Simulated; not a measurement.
# CH11GaGe2Si: a spread of methods and bases

Aim: run CH11GaGe2Si under a spread of inputs, and see what each costs and gives.

Program: an electronic-structure code, Gaussian basis. Level of theory: the settings change from run to run. These are calculated values, not measurements.

### Step 1. The molecule

An earlier PBE0-D4 in a triple-zeta def2 set relaxation fixed the geometry.

SMILES `C[SiH]([GaH2])[GeH2][GeH3]`, 16 atoms, charge 0, spin multiplicity 1.

Atoms are counted from 1 here; the program's logs count them from 0.

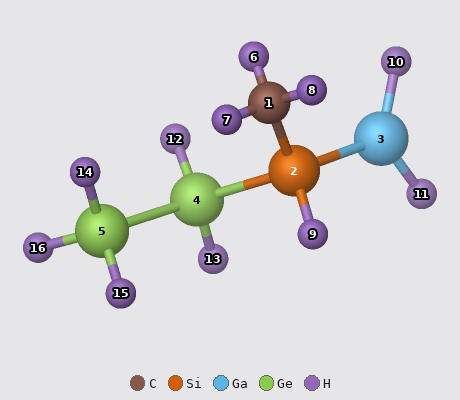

The geometry (carbon brown, silicon orange, gallium blue, germanium green, hydrogen purple); atoms are numbered from 1 in the order of the file.

As a file:

```xyz
16
CH11GaGe2Si
C     0.4625    1.7294   -1.0331
Si    0.9739    0.5076    0.3075
Ga    3.1468   -0.4748    0.0219
Ge   -0.5752   -1.3120    0.3233
Ge   -2.8509   -0.5041    0.5495
H     0.5199    1.2628   -2.0189
H    -0.5620    2.0744   -0.8776
H     1.1194    2.6020   -1.0345
H     0.8454    1.1492    1.6501
H     3.8385   -0.5167   -1.3929
H     3.8789   -1.1775    1.2241
H    -0.4722   -2.1177   -0.9898
H    -0.2694   -2.2898    1.4750
H    -3.1777    0.4667   -0.5994
H    -3.0063    0.2549    1.8783
H    -3.8716   -1.6545    0.5165
```

### Step 2. B2GP-PLYP/def2-mTZVP

Set apart from the defaults: charge +1, multiplicity 2, a point charge of -1.00 e beside it, high accuracy, the search for lower states set to off.

Input file in.yaml:

```yaml
crystal:
  periodic: [false, false, false]
  atoms:
    - {symbol: C, position_ang: [0.462517, 1.729361, -1.033139]}
    - {symbol: Si, position_ang: [0.973851, 0.507579, 0.307507]}
    - {symbol: Ga, position_ang: [3.146844, -0.474756, 0.021946]}
    - {symbol: Ge, position_ang: [-0.575165, -1.311990, 0.323260]}
    - {symbol: Ge, position_ang: [-2.850864, -0.504065, 0.549520]}
    - {symbol: H, position_ang: [0.519947, 1.262786, -2.018891]}
    - {symbol: H, position_ang: [-0.562037, 2.074430, -0.877628]}
    - {symbol: H, position_ang: [1.119433, 2.601952, -1.034457]}
    - {symbol: H, position_ang: [0.845394, 1.149202, 1.650093]}
    - {symbol: H, position_ang: [3.838476, -0.516680, -1.392940]}
    - {symbol: H, position_ang: [3.878854, -1.177467, 1.224110]}
    - {symbol: H, position_ang: [-0.472157, -2.117684, -0.989772]}
    - {symbol: H, position_ang: [-0.269428, -2.289850, 1.474961]}
    - {symbol: H, position_ang: [-3.177718, 0.466707, -0.599423]}
    - {symbol: H, position_ang: [-3.006341, 0.254926, 1.878287]}
    - {symbol: H, position_ang: [-3.871596, -1.654452, 0.516537]}
basis:
  gaussian: {orbitals: def2-mTZVP, point_charges: [{charge: -1.00, position_ang: [7.751, -0.639, 0.817]}]}
total_charge: 1
magnetization: {spin_polarized: true, initial_magnetization: 1}
hamiltonian: {xc: {name: B2GP-PLYP}}
accuracy: high
scf: {lower_state_search: off}
output: {forces: true}
```

The run is started by

```console
$ dft run in.yaml --threads 2 --pin off --events-out ev --progress --plain --max-ram 32768MiB --backend cpu
```

The program printed, cut to the lines that bear on the results:

```text
Functional definition: B2GP-PLYP
  name "B2GP-PLYP"
  cite "Karton, Tarnopolsky, Lamère, Schatz & Martin, J. Phys. Chem. A 112, 12868 (2008) doi:10.1021/jp801805p"
  cite "Becke, Phys. Rev. A 38, 3098 (1988) doi:10.1103/PhysRevA.38.3098"
  cite "Lee, Yang & Parr, Phys. Rev. B 37, 785 (1988) doi:10.1103/PhysRevB.37.785"
[...]
3656 factors; integrals over basis functions are off by at most 2.5e-8 eV
[...]
mean field -174443.11635734 eV, -6410.6662843410 hartree, gradient 9.4e-8 eV, S^2 0.766134; 0 other end points of the search recorded, 0 dependent functions left out
33 core orbitals not correlated: weight in the atoms' cores, before any rotation towards them, 1.000 or more for the frozen orbitals, at most 0.000 for the correlated occupied ones
reference -174443.11638760 eV, -6410.6662854533 hartree; 30, 29 occupied and 119, 120 virtual orbitals, 3656 factors
second order -25.94318698 eV of doubles, -0.00000000 eV of singles
[...]
Total energy: -174452.45593492 eV, -6411.0095074865 hartree
Atom 0 at     0.462517     1.729361    -1.033139 Å, force     0.598145    -0.187336    -0.150901 eV/Å
Atom 1 at     0.973851     0.507579     0.307507 Å, force    -2.122021     1.491397     0.352512 eV/Å
Atom 2 at     3.146844    -0.474756     0.021946 Å, force     2.605784    -1.359880    -0.240342 eV/Å
Atom 3 at    -0.575165    -1.311990     0.323260 Å, force     0.308773    -1.337230    -0.141864 eV/Å
Atom 4 at    -2.850864    -0.504065     0.549520 Å, force    -0.776592     0.799900     0.135968 eV/Å
Atom 5 at     0.519947     1.262786    -2.018891 Å, force    -0.033121     0.130538     0.107015 eV/Å
Atom 6 at    -0.562037     2.074430    -0.877628 Å, force     0.106289    -0.047888     0.130322 eV/Å
Atom 7 at     1.119433     2.601952    -1.034457 Å, force    -0.166865    -0.033947    -0.045162 eV/Å
Atom 8 at     0.845394     1.149202     1.650093 Å, force     0.353624    -0.098903    -0.192739 eV/Å
Atom 9 at     3.838476    -0.516680    -1.392940 Å, force    -0.639825     0.383983    -0.130759 eV/Å
Atom 10 at     3.878854    -1.177467     1.224110 Å, force    -0.586974     0.256452     0.310829 eV/Å
Atom 11 at    -0.472157    -2.117684    -0.989772 Å, force     0.063543     0.140292     0.099427 eV/Å
Atom 12 at    -0.269428    -2.289850     1.474961 Å, force     0.069882     0.155968    -0.084601 eV/Å
Atom 13 at    -3.177718     0.466707    -0.599423 Å, force     0.166892    -0.113848     0.054104 eV/Å
Atom 14 at    -3.006341     0.254926     1.878287 Å, force     0.143512    -0.103460    -0.102271 eV/Å
Atom 15 at    -3.871596    -1.654452     0.516537 Å, force     0.377162    -0.118913    -0.032350 eV/Å
Dipole moment:     1.347442     0.301900    -0.099472 e Å
Checks for a lower state left out: starts, cluster_reference, orbital_swaps, neighbouring_geometries, increment
```

Wall time 2.7 min (2 threads of AMD EPYC 7R13, shared host); peak memory 2.2 GiB.

Largest force 2.949 eV/Å, ⟨S²⟩ 0.766.

### Step 3. BLYP/aug-cc-pVDZ

This run has charge +1, multiplicity 2, atoms shaken by 0.15 Å, D3(BJ) dispersion.

Input file in.yaml:

```yaml
crystal:
  periodic: [false, false, false]
  atoms:
    - {symbol: C, position_ang: [0.326033, 1.602009, -1.076083]}
    - {symbol: Si, position_ang: [0.873170, 0.469982, 0.557570]}
    - {symbol: Ga, position_ang: [3.233144, -0.698175, -0.130589]}
    - {symbol: Ge, position_ang: [-0.587680, -1.198331, 0.439976]}
    - {symbol: Ge, position_ang: [-2.911295, -0.519594, 0.756395]}
    - {symbol: H, position_ang: [0.595296, 1.162154, -2.146405]}
    - {symbol: H, position_ang: [-0.446028, 2.123052, -0.795520]}
    - {symbol: H, position_ang: [1.316962, 2.761217, -1.150285]}
    - {symbol: H, position_ang: [0.968266, 1.161378, 1.549710]}
    - {symbol: H, position_ang: [3.764845, -0.227171, -1.436406]}
    - {symbol: H, position_ang: [3.986329, -1.139222, 1.489854]}
    - {symbol: H, position_ang: [-0.383555, -2.243466, -1.197385]}
    - {symbol: H, position_ang: [-0.311123, -2.337131, 1.420722]}
    - {symbol: H, position_ang: [-2.912830, 0.634813, -0.291930]}
    - {symbol: H, position_ang: [-3.068180, 0.298030, 1.890232]}
    - {symbol: H, position_ang: [-3.826396, -1.381460, 0.678390]}
basis:
  gaussian: {orbitals: aug-cc-pVDZ}
total_charge: 1
magnetization: {spin_polarized: true, initial_magnetization: 1}
hamiltonian: {xc: {name: BLYP}, dispersion: d3bj}
output: {forces: true}
```

Same command.

The program printed, cut to the lines that bear on the results:

```text
Functional definition: BLYP
  name "BLYP"
  cite "Becke, Phys. Rev. A 38, 3098 (1988) doi:10.1103/PhysRevA.38.3098"
  cite "Lee, Yang & Parr, Phys. Rev. B 37, 785 (1988) doi:10.1103/PhysRevB.37.785"
[...]
2607 factors; their error is unknown
[...]
mean field -174495.07790442 eV, -6412.5758359754 hartree, gradient 4.0e-5 eV, S^2 0.752917; 4 other end points of the search recorded, 0 dependent functions left out
[...]
reference -174495.07853814 eV, -6412.5758592643 hartree; 63, 62 occupied and 194, 195 virtual orbitals, 2607 factors
Total energy: -174496.11606225 eV, -6412.6139875720 hartree
Atom 0 at     0.326033     1.602009    -1.076083 Å, force     9.712014    -1.589466    -2.006339 eV/Å
Atom 1 at     0.873170     0.469982     0.557570 Å, force    -0.318932    -2.565071    -9.495822 eV/Å
[...]
Atom 6 at    -0.446028     2.123052    -0.795520 Å, force    -5.325647     3.058611     0.964786 eV/Å
Atom 7 at     1.316962     2.761217    -1.150285 Å, force    -2.350399    -2.909240     0.392307 eV/Å
Atom 8 at     0.968266     1.161378     1.549710 Å, force     0.846148     5.101137     7.680328 eV/Å
Atom 9 at     3.764845    -0.227171    -1.436406 Å, force     0.347319     0.126415    -1.396200 eV/Å
Atom 10 at     3.986329    -1.139222     1.489854 Å, force    -0.831137     0.198527    -1.562691 eV/Å
Atom 11 at    -0.383555    -2.243466    -1.197385 Å, force    -0.261383     1.555409     1.851774 eV/Å
Atom 12 at    -0.311123    -2.337131     1.420722 Å, force     0.152279    -0.340221     0.459564 eV/Å
Atom 13 at    -2.912830     0.634813    -0.291930 Å, force    -0.144767    -0.310583    -0.376826 eV/Å
Atom 14 at    -3.068180     0.298030     1.890232 Å, force     0.026980     1.480355     2.908967 eV/Å
Atom 15 at    -3.826396    -1.381460     0.678390 Å, force    -6.036136    -6.336662    -0.822561 eV/Å
Dipole moment:     0.804414     0.170845    -0.078146 e Å
```

Wall time 31 s (2 threads of AMD EPYC 7R13, shared host); peak memory 0.91 GiB.

Largest force 10.044 eV/Å, ⟨S²⟩ 0.753.

### Step 4. B2PLYP/cc-pVTZ-DK

This run has density fitting with cc-pVTZ-jkfit.

Input file in.yaml:

```yaml
crystal:
  periodic: [false, false, false]
  atoms:
    - {symbol: C, position_ang: [0.462517, 1.729361, -1.033139]}
    - {symbol: Si, position_ang: [0.973851, 0.507579, 0.307507]}
    - {symbol: Ga, position_ang: [3.146844, -0.474756, 0.021946]}
    - {symbol: Ge, position_ang: [-0.575165, -1.311990, 0.323260]}
    - {symbol: Ge, position_ang: [-2.850864, -0.504065, 0.549520]}
    - {symbol: H, position_ang: [0.519947, 1.262786, -2.018891]}
    - {symbol: H, position_ang: [-0.562037, 2.074430, -0.877628]}
    - {symbol: H, position_ang: [1.119433, 2.601952, -1.034457]}
    - {symbol: H, position_ang: [0.845394, 1.149202, 1.650093]}
    - {symbol: H, position_ang: [3.838476, -0.516680, -1.392940]}
    - {symbol: H, position_ang: [3.878854, -1.177467, 1.224110]}
    - {symbol: H, position_ang: [-0.472157, -2.117684, -0.989772]}
    - {symbol: H, position_ang: [-0.269428, -2.289850, 1.474961]}
    - {symbol: H, position_ang: [-3.177718, 0.466707, -0.599423]}
    - {symbol: H, position_ang: [-3.006341, 0.254926, 1.878287]}
    - {symbol: H, position_ang: [-3.871596, -1.654452, 0.516537]}
basis:
  gaussian: {orbitals: cc-pVTZ-DK, fitting: {mean_field: cc-pVTZ-jkfit}}
hamiltonian: {xc: {name: B2PLYP}}
output: {forces: true}
```

The run is started by

```console
$ dft run in.yaml --threads 2 --pin off --events-out ev --progress --plain --max-ram 32768MiB --backend cuda --devices 0, --max-vram 18GiB
```

The program printed, cut to the lines that bear on the results:

```text
Functional definition: B2PLYP
  name "B2PLYP"
  cite "Grimme, J. Chem. Phys. 124, 034108 (2006) doi:10.1063/1.2148954"
  cite "Becke, Phys. Rev. A 38, 3098 (1988) doi:10.1103/PhysRevA.38.3098"
  cite "Lee, Yang & Parr, Phys. Rev. B 37, 785 (1988) doi:10.1103/PhysRevB.37.785"
[...]
1151 factors; integrals over basis functions are off by at most 7.4e-1 eV
[...]
mean field -176185.20689081 eV, -6474.6869306148 hartree, gradient 2.1e-6 eV, S^2 0.000000; 0 other end points of the search recorded, 0 dependent functions left out
33 core orbitals not correlated: weight in the atoms' cores, before any rotation towards them, 1.000 or more for the frozen orbitals, at most 0.000 for the correlated occupied ones
reference -176185.20714039 eV, -6474.6869397867 hartree; 30, 30 occupied and 284, 284 virtual orbitals, 1151 factors
second order -30.23996673 eV of doubles, -0.00000000 eV of singles
[...]
Atom 6 at    -0.562037     2.074430    -0.877628 Å, force     0.099209    -0.018729    -0.027894 eV/Å
Atom 7 at     1.119433     2.601952    -1.034457 Å, force    -0.067526    -0.071315    -0.011745 eV/Å
Atom 8 at     0.845394     1.149202     1.650093 Å, force     0.012260    -0.032599    -0.084340 eV/Å
Atom 9 at     3.838476    -0.516680    -1.392940 Å, force    -0.085811    -0.005368     0.200450 eV/Å
Atom 10 at     3.878854    -1.177467     1.224110 Å, force    -0.092897     0.094581    -0.176456 eV/Å
Atom 11 at    -0.472157    -2.117684    -0.989772 Å, force    -0.018523     0.096921     0.185604 eV/Å
Atom 12 at    -0.269428    -2.289850     1.474961 Å, force    -0.050523     0.122994    -0.166110 eV/Å
Atom 13 at    -3.177718     0.466707    -0.599423 Å, force     0.042171    -0.150983     0.184196 eV/Å
Atom 14 at    -3.006341     0.254926     1.878287 Å, force     0.014950    -0.115735    -0.207884 eV/Å
Atom 15 at    -3.871596    -1.654452     0.516537 Å, force     0.147236     0.188779     0.007285 eV/Å
Dipole moment:     0.012575     0.203975    -0.091065 e Å
```

Wall time 7.5 s (1 × H100 (card shared with other runs) with 2 threads of AMD EPYC 7R13, shared host); peak host memory 1.7 GiB.

Largest force 0.242 eV/Å, dipole 1.07 D.

### Step 5. SVWN5/ANO-RCC-VTZP

Options: atoms shaken by 0.15 Å, a grid of angular degree 47, high accuracy.

Input file in.yaml:

```yaml
crystal:
  periodic: [false, false, false]
  atoms:
    - {symbol: C, position_ang: [0.513721, 1.786950, -1.119023]}
    - {symbol: Si, position_ang: [0.972768, 0.417922, 0.150682]}
    - {symbol: Ga, position_ang: [3.250548, -0.715597, 0.108013]}
    - {symbol: Ge, position_ang: [-0.976093, -1.468461, 0.342423]}
    - {symbol: Ge, position_ang: [-2.780626, -0.597207, 0.641981]}
    - {symbol: H, position_ang: [0.567275, 1.281048, -2.036004]}
    - {symbol: H, position_ang: [-0.328123, 1.980989, -0.977889]}
    - {symbol: H, position_ang: [1.148076, 2.627755, -1.132428]}
    - {symbol: H, position_ang: [0.877481, 1.145316, 1.662769]}
    - {symbol: H, position_ang: [4.024087, -0.500226, -1.260583]}
    - {symbol: H, position_ang: [3.912029, -1.222367, 1.427754]}
    - {symbol: H, position_ang: [-0.615245, -2.311885, -0.989450]}
    - {symbol: H, position_ang: [-0.020571, -2.200427, 1.684904]}
    - {symbol: H, position_ang: [-3.178174, 0.630481, -0.564818]}
    - {symbol: H, position_ang: [-2.968697, 0.243487, 2.091919]}
    - {symbol: H, position_ang: [-3.632897, -1.717838, 0.519511]}
basis:
  gaussian: {orbitals: ANO-RCC-VTZP, final_grid: {core_spheres: 20, valence_spheres: 16, degree: 47}}
hamiltonian: {xc: {name: SVWN5}}
accuracy: high
output: {forces: true}
```

Launched as before.

The program printed, cut to the lines that bear on the results:

```text
Functional definition: SVWN5
  name "SVWN5"
  cite "Dirac, Proc. Camb. Phil. Soc. 26, 376 (1930) doi:10.1017/S0305004100016108"
  cite "Slater, Phys. Rev. 81, 385 (1951) doi:10.1103/PhysRev.81.385"
  cite "Vosko, Wilk & Nusair, Can. J. Phys. 58, 1200 (1980) doi:10.1139/p80-159"
[...]
6642 factors; integrals over basis functions are off by at most 4.3e-9 eV
[...]
mean field -175919.80149688 eV, -6464.9334622861 hartree, gradient 9.4e-8 eV, S^2 0.000000; 0 other end points of the search recorded, 0 dependent functions left out
[...]
reference -175919.80150635 eV, -6464.9334626341 hartree; 63, 63 occupied and 284, 284 virtual orbitals, 6642 factors
Total energy: -175919.80150635 eV, -6464.9334626341 hartree
Relativity: scalar
Atom 0 at     0.513721     1.786950    -1.119023 Å, force    12.317512    -4.619613    -0.571771 eV/Å
[...]
Atom 6 at    -0.328123     1.980989    -0.977889 Å, force   -13.444723     3.426433     2.400493 eV/Å
Atom 7 at     1.148076     2.627755    -1.132428 Å, force     0.970288     1.156889     0.118085 eV/Å
Atom 8 at     0.877481     1.145316     1.662769 Å, force     0.101442    -0.848531    -1.586826 eV/Å
Atom 9 at     4.024087    -0.500226    -1.260583 Å, force    -0.069944    -0.314357     0.324135 eV/Å
Atom 10 at     3.912029    -1.222367     1.427754 Å, force    -0.117933    -0.155912    -0.201023 eV/Å
Atom 11 at    -0.615245    -2.311885    -0.989450 Å, force    -0.579643     0.448309     1.011843 eV/Å
Atom 12 at    -0.020571    -2.200427     1.684904 Å, force    -1.589520     0.766130    -1.714170 eV/Å
Atom 13 at    -3.178174     0.630481    -0.564818 Å, force     0.547453    -1.704921     1.463769 eV/Å
Atom 14 at    -2.968697     0.243487     2.091919 Å, force     0.257219    -1.098366    -1.579031 eV/Å
Atom 15 at    -3.632897    -1.717838     0.519511 Å, force    -2.174665    -1.639913    -0.102915 eV/Å
Dipole moment:    -0.206000    -0.056825    -0.153741 e Å
```

It took 2.2 min on 1 × H100 (card shared with other runs) with 2 threads of AMD EPYC 7R13, shared host; peak host memory 2.2 GiB.

Largest force 14.081 eV/Å, dipole 1.26 D.

### Step 6. RPBE/6-31G*

This run has D3(BJ) with three-body dispersion.

Input file in.yaml:

```yaml
crystal:
  periodic: [false, false, false]
  atoms:
    - {symbol: C, position_ang: [0.462517, 1.729361, -1.033139]}
    - {symbol: Si, position_ang: [0.973851, 0.507579, 0.307507]}
    - {symbol: Ga, position_ang: [3.146844, -0.474756, 0.021946]}
    - {symbol: Ge, position_ang: [-0.575165, -1.311990, 0.323260]}
    - {symbol: Ge, position_ang: [-2.850864, -0.504065, 0.549520]}
    - {symbol: H, position_ang: [0.519947, 1.262786, -2.018891]}
    - {symbol: H, position_ang: [-0.562037, 2.074430, -0.877628]}
    - {symbol: H, position_ang: [1.119433, 2.601952, -1.034457]}
    - {symbol: H, position_ang: [0.845394, 1.149202, 1.650093]}
    - {symbol: H, position_ang: [3.838476, -0.516680, -1.392940]}
    - {symbol: H, position_ang: [3.878854, -1.177467, 1.224110]}
    - {symbol: H, position_ang: [-0.472157, -2.117684, -0.989772]}
    - {symbol: H, position_ang: [-0.269428, -2.289850, 1.474961]}
    - {symbol: H, position_ang: [-3.177718, 0.466707, -0.599423]}
    - {symbol: H, position_ang: [-3.006341, 0.254926, 1.878287]}
    - {symbol: H, position_ang: [-3.871596, -1.654452, 0.516537]}
basis:
  gaussian: {orbitals: "6-31G*"}
hamiltonian: {xc: {name: RPBE}, dispersion: d3bjatm}
output: {forces: true}
```

The run is started by

```console
$ dft run in.yaml --threads 2 --pin off --events-out ev --progress --plain --max-ram 32768MiB --backend cpu
```

The program printed, cut to the lines that bear on the results:

```text
Functional definition: RPBE
  name "RPBE"
  cite "Hammer, Hansen & Nørskov, Phys. Rev. B 59, 7413 (1999) doi:10.1103/PhysRevB.59.7413"
  cite "Perdew, Burke & Ernzerhof, Phys. Rev. Lett. 77, 3865 (1996) doi:10.1103/PhysRevLett.77.3865"
[...]
1983 factors; their error is unknown
[...]
mean field -174477.25754909 eV, -6411.9209499961 hartree, gradient 3.6e-5 eV, S^2 0.000000; 0 other end points of the search recorded, 0 dependent functions left out
[...]
reference -174477.25761771 eV, -6411.9209525180 hartree; 63, 63 occupied and 98, 98 virtual orbitals, 1983 factors
Total energy: -174479.82522565 eV, -6412.0153103695 hartree
Atom 0 at     0.462517     1.729361    -1.033139 Å, force    -0.013423     0.017877    -0.014179 eV/Å
Atom 1 at     0.973851     0.507579     0.307507 Å, force     0.120126    -0.343578     0.026716 eV/Å
[...]
Atom 6 at    -0.562037     2.074430    -0.877628 Å, force    -0.334436     0.095435     0.060436 eV/Å
Atom 7 at     1.119433     2.601952    -1.034457 Å, force     0.217443     0.274113     0.006200 eV/Å
Atom 8 at     0.845394     1.149202     1.650093 Å, force    -0.022228     0.097220     0.222394 eV/Å
Atom 9 at     3.838476    -0.516680    -1.392940 Å, force     0.103447    -0.015618    -0.223814 eV/Å
Atom 10 at     3.878854    -1.177467     1.224110 Å, force     0.114565    -0.113898     0.187562 eV/Å
Atom 11 at    -0.472157    -2.117684    -0.989772 Å, force     0.020205    -0.152406    -0.229149 eV/Å
Atom 12 at    -0.269428    -2.289850     1.474961 Å, force     0.053472    -0.188762     0.203975 eV/Å
Atom 13 at    -3.177718     0.466707    -0.599423 Å, force    -0.070219     0.184412    -0.204760 eV/Å
Atom 14 at    -3.006341     0.254926     1.878287 Å, force    -0.041870     0.147923     0.244627 eV/Å
Atom 15 at    -3.871596    -1.654452     0.516537 Å, force    -0.212157    -0.209922    -0.003929 eV/Å
Dipole moment:    -0.036320     0.208884    -0.102797 e Å
```

It took 4.4 s on 2 threads of AMD EPYC 7R13, shared host; peak memory 0.31 GiB.

Largest force 0.365 eV/Å, dipole 1.13 D.

### Step 7. wPBEh/def2-TZVPD

Options: charge +1, multiplicity 2.

in.yaml: that of step 6 with these lines changed.

```diff
@@ -20,4 +20,5 @@
 basis:
-  gaussian: {orbitals: "6-31G*"}
-hamiltonian: {xc: {name: RPBE}, dispersion: d3bjatm}
-output: {forces: true}
+  gaussian: {orbitals: def2-TZVPD}
+total_charge: 1
+magnetization: {spin_polarized: true, initial_magnetization: 1}
+hamiltonian: {xc: {name: wPBEh}}
```

The run is started by

```console
$ dft run in.yaml --threads 2 --pin off --events-out ev --progress --plain --max-ram 32768MiB --backend cuda --devices 0, --max-vram 18GiB
```

The program printed, cut to the lines that bear on the results:

```text
Functional definition: wPBEh
  name "wPBEh"
  cite "Heyd, Scuseria & Ernzerhof, J. Chem. Phys. 118, 8207 (2003) doi:10.1063/1.1564060"
  cite "Krukau, Vydrov, Izmaylov & Scuseria, J. Chem. Phys. 125, 224106 (2006) doi:10.1063/1.2404663"
  cite "Heyd & Scuseria, J. Chem. Phys. 120, 7274 (2004) doi:10.1063/1.1668634"
  cite "Ernzerhof & Perdew, J. Chem. Phys. 109, 3313 (1998) doi:10.1063/1.476928"
  cite "Perdew, Burke & Ernzerhof, Phys. Rev. Lett. 77, 3865 (1996) doi:10.1103/PhysRevLett.77.3865"
  parent pbe
[...]
2307 factors; their error is unknown
286 factors; integrals over basis functions are off by at most 4.8e-7 eV
[...]
mean field -174475.11281640 eV, -6411.8421325237 hartree, gradient 3.9e-5 eV, S^2 0.758429; 0 other end points of the search recorded, 0 dependent functions left out
reference -174475.11288442 eV, -6411.8421350235 hartree; 63, 62 occupied and 278, 279 virtual orbitals, 2307 factors
Total energy: -174475.11288442 eV, -6411.8421350235 hartree
```

Wall time 9 s (1 × H100 (card shared with other runs) with 2 threads of AMD EPYC 7R13, shared host); peak host memory 0.98 GiB.

⟨S²⟩ 0.758.

(Part 1 of 2 ends here.)
